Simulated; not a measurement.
# Relaxation around Fe on the B site in BP

Fe on the B site in BP, a crystal with space group F4̄3m: neutral, in a supercell of 54 atoms whose total spin moment was set to 1 μB. The atoms were relaxed with r²SCAN.

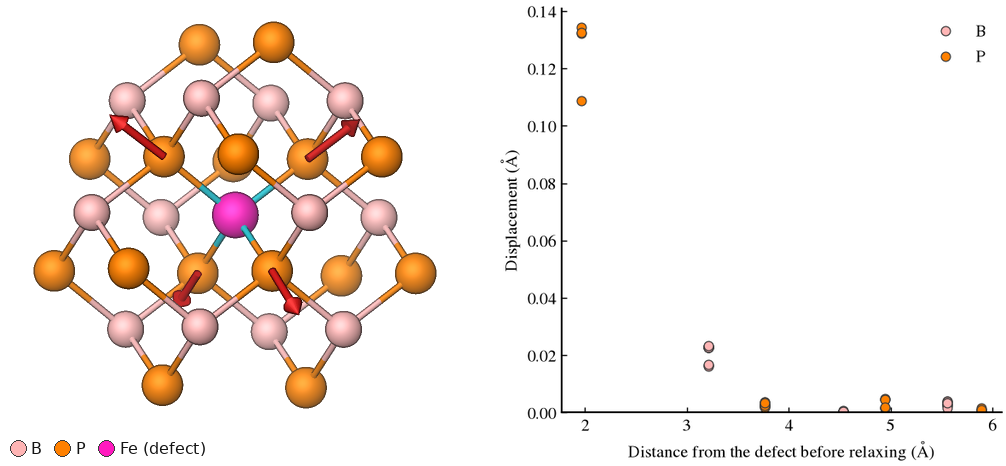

Left: the surroundings of the defect before relaxing, with arrows 11 times as long as the displacements. Right: how far each other atom moves.

The nearest neighbours of the Fe atom are four P. Their distance from it grows from 1.96 to 2.09 Å on average. The largest displacement of another atom is 0.13 Å; beyond 4.8 Å, half the shortest distance between a defect and its periodic image, no atom moves by more than 0.01 Å.

Cost of the run (relaxation of atoms, r2SCAN, spin-polarised, FeB26P27, 54 atoms, k-mesh 2×2×2, cutoff 500 eV): 11 min of wall time on 4 threads of Arm Neoverse N1, shared host.
